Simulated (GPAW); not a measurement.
# O K edge and coordination

What changes at the O K edge between sites of different coordination?

Each spectrum comes from a core-hole supercell calculation (GPAW, LDA, excited-electron core hole (neutral cell), supercells with 5.5 to 6.6 Å between holes, Gaussian full width 0.9 eV up to 4 eV, rising linearly to 3.5 eV at 25 eV, without spin-orbit coupling). Logs are left out.

### Step 1. The absorbers

| crystal | absorber's surroundings | own zero (eV) | rising edge (eV) | first and strongest maxima up to 24 eV above its own zero, eV (height) |
| --- | --- | --- | --- | --- |
| IrO3 (Pm-3m) | 2 Ir at 1.90 Å (linear, site symmetry 4/mmm) | 524.2 | 524.0 | 0.3 eV (1.05), 5.6 eV (1.08), 13.1 eV (2.16) and 23.9 eV (1.03) |
| IrO2 (P4_2/mnm) | 1 Ir at 1.96 Å and 2 Ir at 2.00 Å (distorted trigonal planar, site symmetry m2m) | 525.8 | 526.6 | 2.7 eV (2.84) and 8.6 eV (1.84) |

The rising edge is the photon energy at which the scaled intensity first reaches 0.6 (total-energy differences, less 8.8 eV, the free-atom term for the hole's spin); it carries a common error. In the free atom LDA prices this hole about 4 eV below PBE, which is itself good to a few eV.

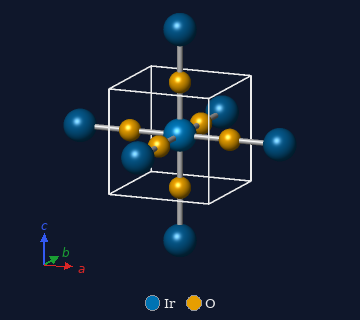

IrO3 (Pm-3m) (iridium blue, oxygen orange). Some periodic images of atoms are drawn too.

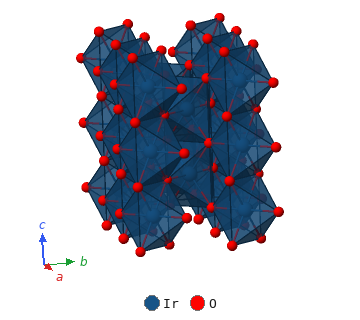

IrO2 (P4_2/mnm) (iridium blue, oxygen red). 2×1×2 cells are drawn. Some periodic images of atoms are drawn too.

### Step 2. The spectra

Energy from 524.2 eV, the lowest zero; each curve has a mean of 1 over its first 20 eV:

| E (eV) | IrO3 | IrO2 |
| --- | --- | --- |
| -2.0 | 0.00 | 0.00 |
| -0.5 | 0.23 | 0.00 |
| 1.0 | 0.87 | 0.04 |
| 2.5 | 0.96 | 0.89 |
| 4.0 | 0.75 | 2.70 |
| 5.5 | 1.08 | 0.83 |
| 7.0 | 0.57 | 0.22 |
| 8.5 | 0.75 | 0.73 |
| 10.0 | 0.87 | 1.81 |
| 11.5 | 1.53 | 1.49 |
| 13.0 | 2.16 | 1.17 |
| 14.5 | 1.50 | 1.16 |
| 16.0 | 0.97 | 0.77 |
| 17.5 | 0.50 | 0.50 |
| 19.0 | 0.49 | 0.42 |
| 20.5 | 0.70 | 0.44 |
| 22.0 | 0.86 | 0.60 |
| 23.5 | 1.02 | 0.68 |
| 25.0 | 0.92 | 0.65 |
| 26.5 | 0.55 | 0.68 |
| 28.0 | 0.32 | 0.72 |
| 29.5 | 0.29 | 0.70 |
| 31.0 | 0.42 | 0.75 |

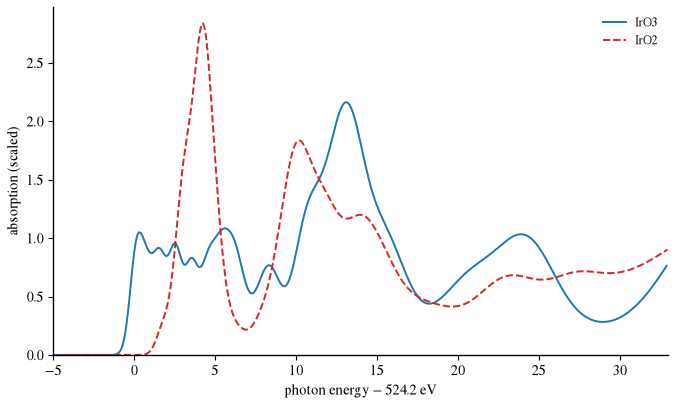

The O K edges.

### Step 3. Reading

After the best relative shift (up to 4 eV allowed) the shapes differ by 55 % r.m.s. (of the curve's own r.m.s. level). Between 0 and 20 eV on the axis shown, they part most near 4.2 eV, where IrO2 (P4_2/mnm) is higher by 2.1. The rising edges span 2.6 eV, lowest for IrO3 (Pm-3m). The higher edge belongs to the site with more neighbours (3 against 2). A K edge sees empty p states; the first features are O p mixed into the empty d states of the Ir neighbours, and the broad ones above probably into the cations' higher empty bands.

 Lifetime broadening is put in by hand, and intensities beyond about 20 eV depend on it. Meshes are coarse enough for small ripples in IrO3 (Pm-3m) and IrO2 (P4_2/mnm). An odd electron count makes a spin-paired run metallic (right for a metal, not for a magnetic or distorted insulator) in IrO3 (Pm-3m). No gap over 0.35 eV is found on the unit cell's mesh (right for a metal, a fault of the functional for a small-gap or correlated insulator) in IrO3 (Pm-3m) and IrO2 (P4_2/mnm). Some cells keep the holes under 6.5 Å apart, so shapes are probably not fully converged. The structures are entries of the Crystallography Open Database and the Materials Project (computed), used as given.

Wall times in the study that this comes from, which may hold more runs than are used here (GPAW, LDA, cutoff 500 eV), on shared hosts:

| run | formula | atoms | k-mesh | spectrum's k-mesh | empty bands | core hole | hardware | wall time |
| --- | --- | --- | --- | --- | --- | --- | --- | --- |
| SCF | IrO2 | 6 | 6×6×8 | – | – | – | 4 MPI ranks of Intel Xeon 6975P-C (Granite Rapids) | 12 s |
| SCF | IrO2 | 12 | 5×5×5 | – | – | – | 4 MPI ranks of Intel Xeon 6975P-C (Granite Rapids) | 37 s |
| core-level spectrum | IrO2 | 12 | 5×5×5 | 6×6×6 | 99 | XCH | 4 MPI ranks of Intel Xeon 6975P-C (Granite Rapids) | 2.2 min |
| SCF | IrO3 | 4 | 7×7×7 | – | – | – | 4 MPI ranks of Intel Xeon Platinum 8559C (Emerald Rapids) | 7.8 s |
| SCF | IrO3 | 16 | 4×4×4 | – | – | – | 4 MPI ranks of Intel Xeon Platinum 8559C (Emerald Rapids) | 58 s |
| core-level spectrum | IrO3 | 16 | 4×4×4 | 5×5×5 | 152 | XCH | 4 MPI ranks of Intel Xeon Platinum 8559C (Emerald Rapids) | 5.8 min |

[Hosts, paths, dates, database ids (printed as entryN), source tags and the programs' standing remarks are cut or masked in the printed files.]
